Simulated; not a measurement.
**Rh: a test of stability by relaxation**

Aim: for Rh, relax the cell and disturb the structure and relax it again.

Method: DFT LDA, scalar-relativistic, plane waves, PAW.

## (1) The structure to begin with

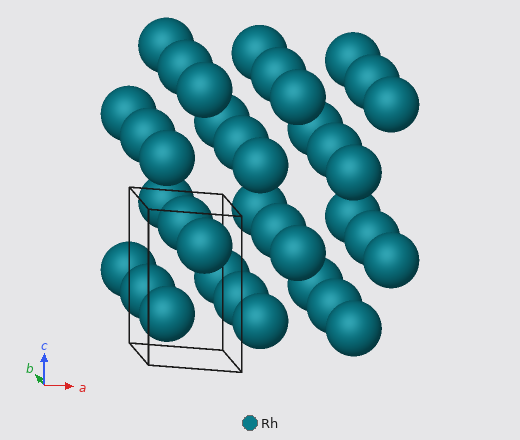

The starting structure, seen slightly off an axis (rhodium blue). 3×3×2 cells are drawn.

As a file:

```
Rh
1.0
     2.73098    0.00000    0.00000
    -1.36549    2.36510    0.00000
     0.00000    0.00000    4.42849
Rh
2
Direct
  0.66667 0.33333 0.75000
  0.33333 0.66667 0.25000
```

Source of the structure: the Materials Project (structure only).

## (2) A first look at the start

The input, input.yaml:

```yaml
crystal:
  lattice:
    - [2.7309790422, 0.0, 0.0]
    - [-1.3654895211, 2.3650972278, 0.0]
    - [0.0, 0.0, 4.428489]
  atoms:
    - { symbol: Rh, position: [0.66666667, 0.33333333, 0.75] }
    - { symbol: Rh, position: [0.33333333, 0.66666667, 0.25] }
basis:
  ecutwfc: 420
kpoints:
  mp_grid: { grid: [6, 6, 4] }
hamiltonian:
  xc: lda
scf:
  occupations: { method: gaussian, width: 0.1 }
output:
  forces: true
  stress: true
  eigenvalues: true
```

Run with:

```sh
> dft run input.yaml --threads 1 --pin off --max-ram 2560MiB --backend cpu --events-out ev --progress --plain --runs-dir out
```

The program printed, cut to the lines that bear on the results:

```text
Warning: RAYON_NUM_THREADS=1 ignored (pool sized by the plan → 1); use --threads N
[...]
Pseudopotentials: kind: paw
Pseudopotential: Rh, paw, valence charge 17, recommended cutoff 420 eV (normal), Rh.paw
Functional definition: SPW92
[...]
Crystal: 2 atoms, lattice volume = 28.604 Å³
Basis set: ecut = 420 eV, 573 PW (Γ)
Bands: 21, of which v1, the nominal top of the filled ones, is band 17 counted from 1 (16 counted from 0)
Symmetry: 24 space group operations
Space group: P63/mmc (ITA 194), of the structure as read, at distance tolerance 3.1e-5 Å
k-points: 21 of 144
[...]
SCF iter   1: F=—  HF=-12557.069156 eV  |F-HF|=—  |Δ(HF+E_count)|=         —  Δρ=1.92e-2  dr2=4.15e-2  ethr=1.77e-3  ⟨swp⟩=4.6  Hψ=1694  notcnv=0
[...]
SCF iter   6: F=-12557.058127 eV  HF=-12557.058127 eV  |F-HF|=2.92e-9  |Δ(HF+E_count)|=  3.51e-10  Δρ=7.45e-6  dr2=5.37e-9  ethr=1.19e-10  ⟨swp⟩=3.0  Hψ=1707  notcnv=0
[...]
SCF converged after 6 iterations
Free energy (F): -12557.058127 eV
[...]
E sigma→0 (E₀):  -12557.051589 eV
Entropy (-TS):   -0.013076 eV (-6.538 meV/atom)
Fermi energy:    20.935195 eV
[...]
--- Forces (eV/Å), atoms counted from 1 ---
  atom   1  Rh     0.00000000     0.00000000    -0.00000000
  atom   2  Rh     0.00000000    -0.00000000     0.00000000
[...]
--- Stress (GPa, compression-positive) ---
      -17.472429       0.000000      -0.000000
       -0.000000     -17.472429      -0.000000
       -0.000000      -0.000000     -23.039618
  P = ⅓ Tr σ = -19.3282 GPa (-193.282 kbar)
--- Band table (eV; the first three rows and the last of 21) ---
  k-point 0: bands = ["-57.6459", "-57.5471", "-25.9124", "-25.2975", "-25.2975", "-25.2551", "-25.2036", "-25.2036", "13.1855", "15.1189", "18.0701", "18.1883", "18.1883", "18.6789", "18.6789", "19.2296", "19.2296", "21.1596", "21.1596", "21.7204", "29.1534"]
[...]
```

Wall time 0.35 s (1 thread of AMD EPYC 9R45 (Zen 5), shared host); peak memory 0.32 GiB.

From the probe: pressure -19.3 GPa, largest force 0.00 eV/Å, gap on this mesh none (metal). Stress or forces are large, so a loose relaxation on a coarse mesh comes first.

## (3) Rough relaxation on the coarse mesh

input.yaml, as its differences from that of step 2:

```diff
@@ -11,3 +11,3 @@
 kpoints:
-  mp_grid: { grid: [6, 6, 4] }
+  mp_grid: { grid: [12, 12, 4] }
 hamiltonian:
@@ -20 +20,6 @@
   eigenvalues: true
+relax:
+  adjacent_minimum: "off"
+  f_tol: 0.05
+  max_steps: 80
+  cell: { stress_tol: 0.5 }
```

Run with:

```sh
> dft run input.yaml --threads 1 --pin off --max-ram 2560MiB --backend cpu --events-out ev --progress --plain --runs-dir out
```

The program printed:

```text
Warning: RAYON_NUM_THREADS=1 ignored (pool sized by the plan → 1); use --threads N
Engine: dft, x86_64-unknown-linux-gnu
[... 3 set-up lines as earlier in the session ...]
  exchange = slater_x
  correlation = pw_c
Crystal: 2 atoms, lattice volume = 28.604 Å³
Basis set: ecut = 420 eV, 573 PW (Γ)
Bands: 21, of which v1, the nominal top of the filled ones, is band 17 counted from 1 (16 counted from 0)
[... 2 set-up lines as earlier in the session ...]
k-points: 57 of 576
Non-local potential: Rh, projectors of the file, l = 0: 3, l = 1: 2, l = 2: 2, l = 3: 1
PAW form: soft (Blöchl's): semilocal exchange-correlation on the pseudo side does not see the compensation charge
PAW frozen core: Rh, regenerated for the run's functional, and the local potential with it (the file was generated under x = pbe(κ = 0.804, μ = 0.2195149727645171), c = pbe(β = 0.06672455060314922))
PAW one-centre angular grid: Rh, 590 points (default); XC on 64 Gauss nodes
Initial density: superposition of atomic densities (neutral atoms: chi_scale 0, normalization atom), corrected by the library's trained network
Initial wavefunctions: pseudopotential atomic-orbital guess
Functional: x = slater, c = lda
SCF iter   1: F=—  HF=-12557.128004 eV  |F-HF|=—  |Δ(HF+E_count)|=         —  Δρ=1.46e-2  dr2=3.34e-2  ethr=1.77e-3  ⟨swp⟩=4.7  Hψ=4624  notcnv=0
preconditioner: auto → none  [metal: Δε(μ)=0.039 eV  Ē_g=7.268 eV  σ=0.100 eV  W_gap=0.22  n_scr=8 (ndim 8)  ℏωp=29.5 eV  f_vac=0.000  D(μ)=2.11/eV (n_scr^D=22)  sad-step TF]
SCF iter   2: F=—  HF=-12557.122877 eV  |F-HF|=—  |Δ(HF+E_count)|=   5.13e-3  Δρ=7.80e-3  dr2=9.08e-3  ethr=9.83e-5  ⟨swp⟩=1.0  Hψ=1665  notcnv=0
SCF iter   3: F=—  HF=-12557.119936 eV  |F-HF|=—  |Δ(HF+E_count)|=   2.94e-3  Δρ=3.24e-4  dr2=1.37e-5  ethr=2.67e-5  ⟨swp⟩=2.0  Hψ=1657  notcnv=0
SCF iter   4: F=—  HF=-12557.119949 eV  |F-HF|=—  |Δ(HF+E_count)|=   1.33e-5  Δρ=1.25e-4  dr2=2.07e-6  ethr=4.03e-8  ⟨swp⟩=2.0  Hψ=2175  notcnv=0
iter 5 did not close the SCF: its close was put off for the readings that it lacked (scf_convergence_deferred on its scf_iter line)
SCF iter   5: F=-12557.119949 eV  HF=-12557.119949 eV  |F-HF|=1.23e-8  |Δ(HF+E_count)|=   6.35e-8  Δρ=2.27e-5  dr2=6.12e-8  ethr=6.08e-9  ⟨swp⟩=3.0  Hψ=2295  notcnv=0
SCF iter   6: F=-12557.119949 eV  HF=-12557.119949 eV  |F-HF|=1.04e-9  |Δ(HF+E_count)|=   2.53e-9  Δρ=5.70e-6  dr2=2.29e-9  ethr=1.80e-10  ⟨swp⟩=2.3  Hψ=4700  notcnv=0
SCF 1 converged in 6 iterations: F = -12557.119949 eV  dr2 = 2.29e-9
relax step   1: F+E_penalty+E_count = -12557.11994901 eV  Δ(F+E_penalty+E_count) = +0.000e0 eV  max|allowed force component| = 2.660e-17 eV/Å  Δτ_max = 0.0000 Å  P = -19.934 GPa  Ω = 28.604 Å³  (6 SCF iters, dr2 threshold 1.00e-7 eV, accepted)
Crystal: 2 atoms, lattice volume = 24.738 Å³
Basis set: ecut = 420 eV, 513 PW (Γ)
Initial density: handed on by an earlier stage of this run
Initial wavefunctions: those handed on with the density
iter 1 solved again at ethr=9.67e-5 eV; its pass at ethr=3.10e-3 eV (dr2=3.29e-2 eV) is discarded
SCF iter   1: F=—  HF=-12557.140510 eV  |F-HF|=—  |Δ(HF+E_count)|=         —  Δρ=1.32e-2  dr2=3.33e-2  ethr=9.67e-5  ⟨swp⟩=1.0  Hψ=6399  notcnv=0
preconditioner: auto → none  [metal: Δε(μ)=0.037 eV  Ē_g=8.578 eV  σ=0.100 eV  W_gap=0.21  n_scr=8 (ndim 8)  ℏωp=31.7 eV  f_vac=0.000  D(μ)=1.64/eV (n_scr^D=22)]
SCF iter   2: F=—  HF=-12557.131717 eV  |F-HF|=—  |Δ(HF+E_count)|=   8.79e-3  Δρ=4.96e-3  dr2=1.95e-3  ethr=9.67e-5  ⟨swp⟩=2.0  Hψ=1779  notcnv=0
SCF iter   3: F=—  HF=-12557.131498 eV  |F-HF|=—  |Δ(HF+E_count)|=   2.19e-4  Δρ=1.65e-3  dr2=2.25e-4  ethr=5.73e-6  ⟨swp⟩=1.0  Hψ=1197  notcnv=0
SCF iter   4: F=—  HF=-12557.131496 eV  |F-HF|=—  |Δ(HF+E_count)|=   2.23e-6  Δρ=1.06e-4  dr2=4.21e-7  ethr=6.63e-7  ⟨swp⟩=2.1  Hψ=2043  notcnv=0
SCF iter   5: F=—  HF=-12557.131493 eV  |F-HF|=—  |Δ(HF+E_count)|=   2.35e-6  Δρ=2.42e-5  dr2=5.38e-8  ethr=1.24e-9  ⟨swp⟩=2.1  Hψ=2194  notcnv=0
SCF iter   6: F=-12557.131493 eV  HF=-12557.131493 eV  |F-HF|=1.18e-9  |Δ(HF+E_count)|=   1.92e-8  Δρ=5.17e-6  dr2=1.96e-9  ethr=1.58e-10  ⟨swp⟩=1.9  Hψ=4396  notcnv=0
SCF 2 converged in 6 iterations: F = -12557.131493 eV  dr2 = 1.96e-9
relax step   2: F+E_penalty+E_count = -12557.13149341 eV  Δ(F+E_penalty+E_count) = -1.154e-2 eV  max|allowed force component| = 1.318e-16 eV/Å  Δτ_max = 0.0000 Å  P = +25.869 GPa  Ω = 24.738 Å³  energy of the carried Pulay correction = +2.299e-3 eV  (6 SCF iters, dr2 threshold 2.00e-7 eV, accepted)
Crystal: 2 atoms, lattice volume = 26.782 Å³
Basis set: ecut = 420 eV, 537 PW (Γ)
iter 1 solved again at ethr=2.87e-5 eV; its pass at ethr=3.10e-3 eV (dr2=9.77e-3 eV) is discarded
SCF iter   1: F=—  HF=-12557.262237 eV  |F-HF|=—  |Δ(HF+E_count)|=         —  Δρ=6.78e-3  dr2=9.69e-3  ethr=2.87e-5  ⟨swp⟩=1.0  Hψ=6263  notcnv=0
preconditioner: auto → none  [metal: Δε(μ)=0.033 eV  Ē_g=7.828 eV  σ=0.100 eV  W_gap=0.18  n_scr=8 (ndim 8)  ℏωp=30.4 eV  f_vac=0.000  D(μ)=1.93/eV (n_scr^D=22)]
SCF iter   2: F=—  HF=-12557.259941 eV  |F-HF|=—  |Δ(HF+E_count)|=   2.30e-3  Δρ=2.75e-3  dr2=6.94e-4  ethr=2.85e-5  ⟨swp⟩=2.1  Hψ=1666  notcnv=0
SCF iter   3: F=—  HF=-12557.259880 eV  |F-HF|=—  |Δ(HF+E_count)|=   6.09e-5  Δρ=8.22e-4  dr2=7.21e-5  ethr=2.04e-6  ⟨swp⟩=1.0  Hψ=1197  notcnv=0
SCF iter   4: F=—  HF=-12557.259878 eV  |F-HF|=—  |Δ(HF+E_count)|=   1.34e-6  Δρ=5.91e-5  dr2=1.67e-7  ethr=2.12e-7  ⟨swp⟩=2.2  Hψ=1731  notcnv=0
iter 5 did not close the SCF: its close was put off for the readings that it lacked (scf_convergence_deferred on its scf_iter line)
SCF iter   5: F=-12557.259879 eV  HF=-12557.259879 eV  |F-HF|=4.23e-9  |Δ(HF+E_count)|=   1.93e-7  Δρ=9.08e-6  dr2=6.70e-9  ethr=4.92e-10  ⟨swp⟩=2.0  Hψ=1759  notcnv=0
SCF iter   6: F=-12557.259879 eV  HF=-12557.259879 eV  |F-HF|=2.73e-11  |Δ(HF+E_count)|=   2.76e-9  Δρ=1.07e-6  dr2=7.30e-11  ethr=1.97e-11  ⟨swp⟩=1.2  Hψ=3633  notcnv=0
SCF 3 converged in 6 iterations: F = -12557.259879 eV  dr2 = 7.30e-11
relax step   3: F+E_penalty+E_count = -12557.25987852 eV  Δ(F+E_penalty+E_count) = -1.284e-1 eV  max|allowed force component| = 8.674e-17 eV/Å  Δτ_max = 0.0000 Å  P = -3.297 GPa  Ω = 26.782 Å³  energy of the carried Pulay correction = +1.043e-3 eV  (6 SCF iters, dr2 threshold 2.00e-7 eV, accepted)
Crystal: 2 atoms, lattice volume = 26.493 Å³
iter 1 solved again at ethr=5.68e-7 eV; its pass at ethr=3.10e-3 eV (dr2=1.93e-4 eV) is discarded
SCF iter   1: F=—  HF=-12557.263085 eV  |F-HF|=—  |Δ(HF+E_count)|=         —  Δρ=1.01e-3  dr2=2.20e-4  ethr=5.68e-7  ⟨swp⟩=2.0  Hψ=6105  notcnv=0
preconditioner: auto → none  [metal: Δε(μ)=0.030 eV  Ē_g=7.933 eV  σ=0.100 eV  W_gap=0.17  n_scr=8 (ndim 8)  ℏωp=30.6 eV  f_vac=0.000  D(μ)=1.88/eV (n_scr^D=22)]
SCF iter   2: F=—  HF=-12557.263028 eV  |F-HF|=—  |Δ(HF+E_count)|=   5.69e-5  Δρ=3.84e-4  dr2=1.32e-5  ethr=5.68e-7  ⟨swp⟩=2.0  Hψ=1678  notcnv=0
SCF iter   3: F=—  HF=-12557.263026 eV  |F-HF|=—  |Δ(HF+E_count)|=   1.79e-6  Δρ=1.23e-4  dr2=1.54e-6  ethr=3.87e-8  ⟨swp⟩=1.0  Hψ=1224  notcnv=0
iter 4 did not close the SCF: its close was put off for the readings that it lacked (scf_convergence_deferred on its scf_iter line)
SCF iter   4: F=-12557.263026 eV  HF=-12557.263026 eV  |F-HF|=1.32e-9  |Δ(HF+E_count)|=   9.37e-8  Δρ=8.35e-6  dr2=3.86e-9  ethr=4.54e-9  ⟨swp⟩=2.2  Hψ=1697  notcnv=0
iter 5 did not close the SCF: its close was put off for the readings that it lacked (scf_convergence_deferred on its scf_iter line)
SCF iter   5: F=-12557.263026 eV  HF=-12557.263026 eV  |F-HF|=1.33e-10  |Δ(HF+E_count)|=   3.66e-9  Δρ=1.80e-6  dr2=2.13e-10  ethr=1.14e-11  ⟨swp⟩=2.5  Hψ=2142  notcnv=0
SCF iter   6: F=-12557.263026 eV  HF=-12557.263026 eV  |F-HF|=1.82e-12  |Δ(HF+E_count)|=  8.55e-11  Δρ=1.80e-7  dr2=3.27e-12  ethr=1.00e-12  ⟨swp⟩=1.0  Hψ=3539  notcnv=0
SCF 4 converged in 6 iterations: F = -12557.263026 eV  dr2 = 3.27e-12
relax step   4: F+E_penalty+E_count = -12557.26302590 eV  Δ(F+E_penalty+E_count) = -3.147e-3 eV  max|allowed force component| = 1.307e-16 eV/Å  Δτ_max = 0.0000 Å  P = +0.048 GPa  Ω = 26.493 Å³  energy of the carried Pulay correction = +1.215e-3 eV  (6 SCF iters, dr2 threshold 2.00e-7 eV, accepted)
Initial wavefunctions: pseudopotential atomic-orbital guess (no wavefunctions were taken with the density)
iter 1 solved again at ethr=3.02e-8 eV; its pass at ethr=3.10e-3 eV (dr2=1.03e-5 eV) is discarded
SCF iter   1: F=—  HF=-12557.261992 eV  |F-HF|=—  |Δ(HF+E_count)|=         —  Δρ=1.55e-4  dr2=4.76e-7  ethr=3.02e-8  ⟨swp⟩=3.1  Hψ=8020  notcnv=0
preconditioner: auto → none  [metal: Δε(μ)=0.028 eV  Ē_g=7.933 eV  σ=0.100 eV  W_gap=0.15  n_scr=8 (ndim 8)  ℏωp=30.6 eV  f_vac=0.000  D(μ)=1.88/eV (n_scr^D=22)]
SCF iter   2: F=—  HF=-12557.261995 eV  |F-HF|=—  |Δ(HF+E_count)|=   2.90e-6  Δρ=7.64e-5  dr2=1.13e-7  ethr=1.40e-9  ⟨swp⟩=1.1  Hψ=1207  notcnv=0
iter 3 did not close the SCF: its close was put off for the readings that it lacked (scf_convergence_deferred on its scf_iter line)
SCF iter   3: F=-12557.261995 eV  HF=-12557.261995 eV  |F-HF|=1.55e-10  |Δ(HF+E_count)|=   5.80e-8  Δρ=2.13e-6  dr2=3.53e-10  ethr=3.32e-10  ⟨swp⟩=2.0  Hψ=1311  notcnv=0
iter 4 did not close the SCF: its close was put off for the readings that it lacked (scf_convergence_deferred on its scf_iter line)
SCF iter   4: F=-12557.261995 eV  HF=-12557.261995 eV  |F-HF|=7.64e-11  |Δ(HF+E_count)|=  4.18e-11  Δρ=7.20e-7  dr2=9.26e-11  ethr=1.04e-12  ⟨swp⟩=2.0  Hψ=2172  notcnv=0
iter 5 did not close the SCF: its close was put off for the readings that it lacked (scf_convergence_deferred on its scf_iter line)
SCF iter   5: F=-12557.261995 eV  HF=-12557.261995 eV  |F-HF|=3.64e-12  |Δ(HF+E_count)|=  2.55e-11  Δρ=8.69e-8  dr2=8.44e-13  ethr=1.00e-12  ⟨swp⟩=2.2  Hψ=1703  notcnv=0
SCF iter   6: F=-12557.261995 eV  HF=-12557.261995 eV  |F-HF|=1.82e-12  |Δ(HF+E_count)|=  1.82e-12  Δρ=1.01e-8  dr2=8.32e-15  ethr=1.00e-12  ⟨swp⟩=1.0  Hψ=2622  notcnv=0
SCF 5 converged in 6 iterations: F = -12557.261995 eV  dr2 = 8.32e-15
relax step   5: F+E_penalty+E_count = -12557.26199528 eV  Δ(F+E_penalty+E_count) = +1.031e-3 eV  max|allowed force component| = 1.342e-16 eV/Å  Δτ_max = 0.0000 Å  P = +0.025 GPa  Ω = 26.493 Å³  stress off target by 2.54e-2 GPa  SCF on the basis re-selected at this cell (its energy is not comparable with the rows above)  (6 SCF iters)
basis re-selected at this cell: Δ(F+E_penalty+E_count) = +1.031e-3 eV, ΔP = -0.023 GPa vs the last step (what re-selecting the basis moved, of the pressure what is left beyond the Pulay correction that the steps carried, after the strain that the cell walked since its last selection, with what the two solves' SCF thresholds leave and, on support functions, any second-order correction that the steps lacked; it is no measure of the basis error at this ecutwfc). The dense FFT grid was sized anew with the basis: this SCF ran on 18×18×30 points, the steps before it on 20×20×30, so part of this shift can come from that change (see relax.cell in the input reference). This SCF's stress stands 2.54e-2 GPa from its target on what of the cell is left free (relax.cell.stress_tol is 5.00e-1 GPa) and its largest allowed force component is 1.34e-16 eV/Å (relax.f_tol is 5.00e-2 eV/Å): within both
SCF converged after 6 iterations
Free energy (F): -12557.261995 eV
Harris-Foulkes:  -12557.261995 eV  (|F-HF|=1.82e-12)
Internal energy: -12557.252599 eV  (E = F + TS)
E sigma→0 (E₀):  -12557.257297 eV
Entropy (-TS):   -0.009396 eV (-4.698 meV/atom)
Fermi energy:    23.231277 eV
--- Per-component energies (eV) ---
  E_band       = -147.658401
  E_kinetic    = 1149.577076
  E_local      = -3045.910816  (includes V_loc(G=0)·N_el)
  E_nonlocal   = 720.458622
  E_hartree    = 1067.076731
  E_xc         = -442.415285
  E_vxc        = -557.871807  (∫ρ·V_xc dr)
  E_paw        = -6927.701508  (= ΣΔE_a)
  E_vpaw       = -548.066403  (= ΣTr[D̂ρ^β])
  E_aug_tail   = 0.001465  (compensation charges beyond the density's cutoff)
  E_ewald      = -5079.583848
  E_core_change = 1.244964  (= ΣΔE_core)
  E_smearing   = -0.009396  (= −TS)
  E_closure    = -0.000000  (closes the sum)
  Σ components = -12557.261995   (vs F -12557.261995, Δ=0.00e0)
--- Forces (eV/Å), atoms counted from 1 ---
  atom   1  Rh     0.00000000     0.00000000     0.00000000
  atom   2  Rh    -0.00000000    -0.00000000    -0.00000000
  max |Σ_I F_I| component: 4.63e-18 eV/Å
--- Stress (GPa, compression-positive) ---
        0.025369       0.000000       0.000000
        0.000000       0.025369      -0.000000
        0.000000      -0.000000       0.024631
  P = ⅓ Tr σ = 0.0251 GPa (0.251 kbar)
--- Band table (eV; the first three rows and the last of 57) ---
  k-point 0: bands = ["-55.6776", "-55.5383", "-24.0163", "-23.2761", "-23.2761", "-23.1546", "-23.1542", "-23.1542", "14.8249", "16.6706", "19.9385", "20.0046", "20.0046", "20.5672", "20.5672", "21.2130", "21.2130", "23.4044", "23.4044", "23.8887", "32.1682"]
  k-point 1: bands = ["-55.6573", "-55.5588", "-23.8941", "-23.2851", "-23.2583", "-23.2583", "-23.1722", "-23.1722", "15.4607", "16.8290", "19.7101", "19.8290", "19.8290", "20.2940", "20.2940", "21.8257", "21.8257", "21.9925", "23.3324", "23.3324", "34.8221"]
  k-point 2: bands = ["-55.6082", "-55.6082", "-23.5938", "-23.5938", "-23.2154", "-23.2154", "-23.2154", "-23.2154", "16.6959", "16.6959", "19.8220", "19.8220", "19.8908", "19.8908", "19.8908", "19.8908", "22.7934", "22.7934", "22.7934", "22.7934", "38.1138"]
  k-point 56: bands = ["-55.5119", "-55.5119", "-23.8320", "-23.8320", "-23.6497", "-23.6497", "-23.3088", "-23.3088", "18.0855", "18.0855", "18.6705", "18.6705", "19.9131", "19.9131", "21.2583", "21.2583", "23.4787", "23.4787", "30.9767", "30.9767", "33.1638"]
--- Relaxed structure (4 steps of the walk, 4 accepted, 1 SCFs on fresh bases) ---
  F+E_penalty+E_count = -12557.26199528 eV   max|allowed force component| = 1.342e-16 eV/Å   (the final SCF, on the basis selected at the relaxed cell)
  cell:  # Å, volume = 26.4935 Å³
    - [2.664412065587651, -1.057508916929773e-34, 9.17240597786523e-34]
    - [-1.3322060327938254, 2.307448534948676, -2.2446454532340515e-18]
    - [1.4873749797560668e-33, -4.202950974621272e-18, 4.309291484283098]
  atoms:
    - { symbol: Rh, position: [0.6666666666666667, 0.33333333333333337, 0.7500000000000001] }
    - { symbol: Rh, position: [0.33333333333333337, 0.6666666666666667, 0.25] }
```

Run time: 3.1 s. Hardware: 1 thread of AMD EPYC 9R45 (Zen 5), shared host; peak memory 0.37 GiB.

Relaxation path:

| step | energy from step 1 (eV/cell) | largest force component (eV/Å) | pressure (GPa) | volume (Å³) |
| --- | --- | --- | --- | --- |
| 1 | 0.0000 | 0.0000 | -19.93 | 28.60 |
| 2 | -0.0115 | 0.0000 | 25.87 | 24.74 |
| 3 | -0.1399 | 0.0000 | -3.30 | 26.78 |
| 4 | -0.1431 | 0.0000 | 0.05 | 26.49 |
| 5 | -0.1420 | 0.0000 | 0.03 | 26.49 |

Step 1 is the start. Step 5 repeats the geometry before it on a plane-wave basis chosen anew for that cell, so its energy need not be comparable with the rows above.

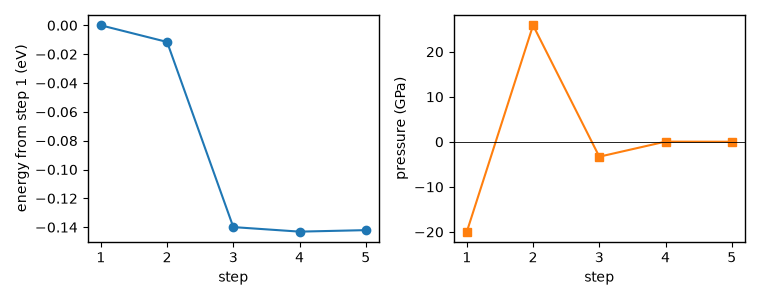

Energy and pressure along the relaxation.

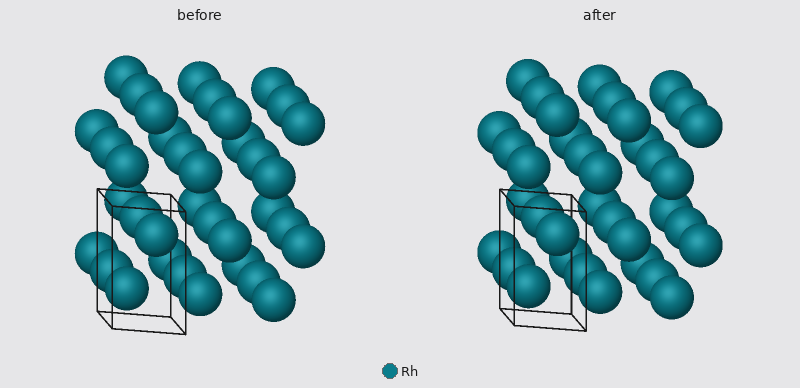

Before and after, at one scale.

|  | before | after | change |
| --- | --- | --- | --- |
| a (Å) | 2.731 | 2.664 | -2.4 % |
| b (Å) | 2.731 | 2.664 | -2.4 % |
| c (Å) | 4.428 | 4.309 | -2.7 % |
| volume (Å³/atom) | 14.30 | 13.25 | -7.4 % |
| shortest distance (Å) | 2.718 | 2.647 | -2.6 % |
| space group (0.01 Å) | P6_3/mmc | P6_3/mmc | same |

Forces and stress were held to the start's 24 operations: a distortion of lower symmetry was not tested.

(Part 1 of 2 ends here.)
